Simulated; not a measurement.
# CsCl, CsBr and CsI side by side

CsCl, CsBr and CsI in one structure type (Pm3̄m), each from a PBEsol calculation with spin–orbit coupling by the program. They differ in one element alone, Cl, Br and I, which stand in one column of the periodic table. Each panel has its zero at its own valence-band top.

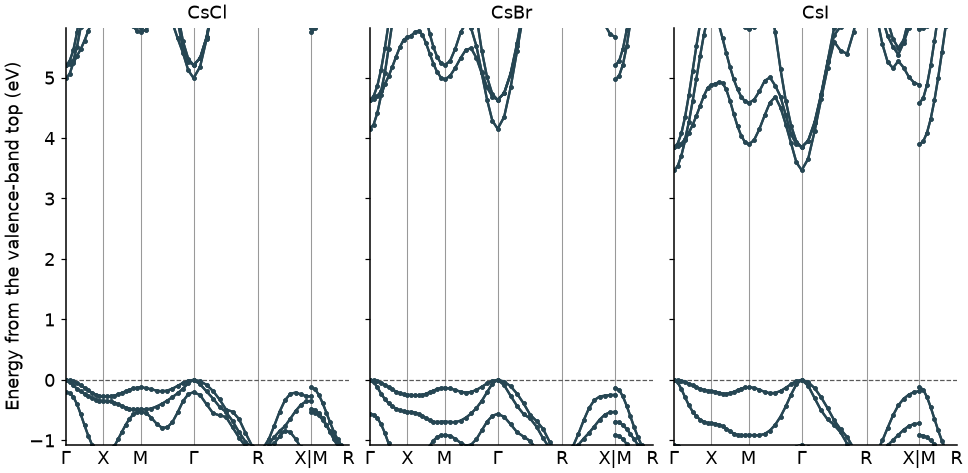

| compound | a (Å) | gap on the path (eV) | kind | valence top | conduction bottom |
| --- | --- | --- | --- | --- | --- |
| CsCl | 4.12 | 4.99 | direct | Γ | Γ |
| CsBr | 4.29 | 4.15 | direct | Γ | Γ |
| CsI | 4.57 | 3.47 | direct | Γ | Γ |

From CsCl to CsI the gap falls at each step, from 4.99 to 3.47 eV. All three gaps are direct on this path. Spin–orbit coupling is included.

Run times and hardware (SCF, optical response and bands, PBEsol, spin-orbit, 2 atoms, cutoff 420 eV, dense mesh 8×8×8), on shared hosts:

| formula | k-mesh | hardware | wall time |
| --- | --- | --- | --- |
| CsCl | 6×6×6 | 4 threads of Arm Neoverse V1 | 47 s |
| CsBr | 5×5×5 | 4 threads of Intel Xeon Platinum 8488C (Sapphire Rapids) | 45 s |
| CsI | 5×5×5 | 4 threads of Arm Neoverse V2 | 77 s |
